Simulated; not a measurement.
# The crystal structure of K₂LiAlH₆

K₂LiAlH₆, cubic, space group Fm3̄m (No. 225), a = 7.674 Å. Cell and atoms were relaxed with PBE with D3(BJ) dispersion.

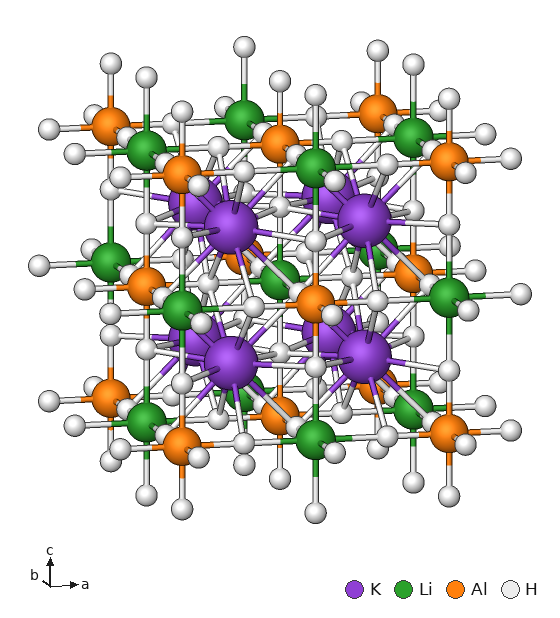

Atoms beyond the cell are drawn where they complete the neighbours of those inside.

**How many H atoms surround each K, and how are they arranged?** Twelve H, at the corners of a cuboctahedron, 2.72 Å away.

**How many H atoms surround each Li, and how are they arranged?** Six H, at the corners of a regular octahedron, 2.06 Å away.

**By how many H atoms is Al surrounded, and in which shape?** Six H, at the corners of a regular octahedron, 1.78 Å away.

**And seen from H: to which atoms is it bound?** To one Al, four K and one Li.

The run (cell relaxation, PBE+D3(BJ), K2LiAlH6, 10 atoms, k-mesh 6×6×6, cutoff 420 eV) took 2.5 s on 8 threads of Arm Neoverse V2, shared host.
